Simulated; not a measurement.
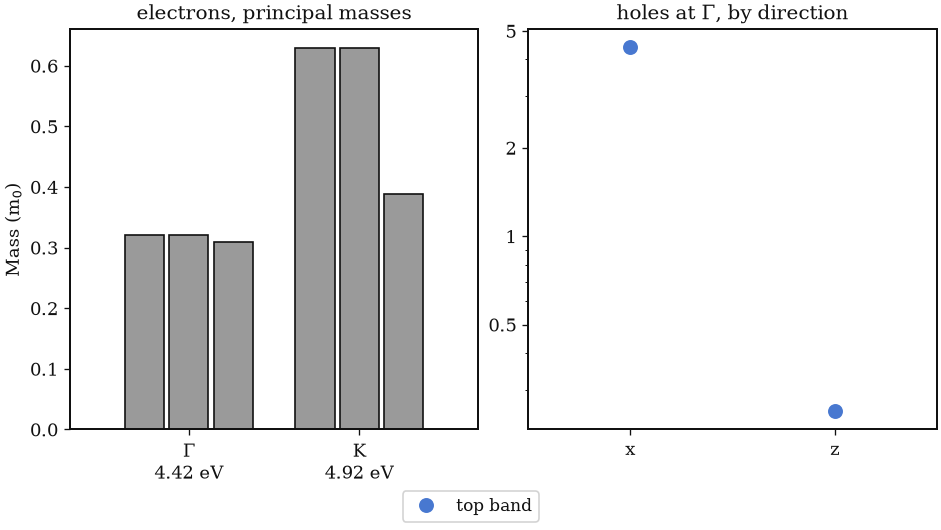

Effective masses at the band extrema of wurtzite AlN, space group P6_3mc (No. 186), 4 atoms in the cell, in a cell relaxed beforehand (a = 3.089 Å, c = 4.943 Å (hexagonal axes)), in units of the free-electron mass, from finite differences of the levels. Left, the three principal masses of each conduction valley, with its energy above the valence top; right, the masses of the band at the valence top.

LDA, all-electron LAPW, no spin polarisation, no spin-orbit coupling, 8×8×4 k mesh, fixed occupations.

> What are the masses of the lowest valley?

It lies at Γ, 4.42 eV above the valence top, with one mass of 0.309 and two of 0.321. Its 1 equivalent valley gives a density-of-states mass N^(2/3) (m1 m2 m3)^(1/3) = 0.317.

> How do the hole masses depend on direction?

Along x (in the plane) 4.39; along z (along c) 0.253.

Not shown: two further valence bands at Γ, 0.228 eV under the top and a conduction valley off the named points, 4.91 eV above the top.

```csv
valley,energy (eV),valleys,m1,m2,m3
Γ,4.42,1,0.321,0.321,0.309
K,4.92,2,0.629,0.629,0.388
```

LDA, GGA and most meta-GGA functionals understate gaps. An understated gap makes light masses too light.

A run of the calculation behind this (4 atoms in its input) took 39 s on one thread of Arm Neoverse V2, with a peak memory of 0.31 GiB. Launch command: `dft run input.yaml --threads 1 --pin off --max-ram 3072MiB --backend cpu --events-out ev --progress --plain --runs-dir out`. The host was shared, and the program was a development build.
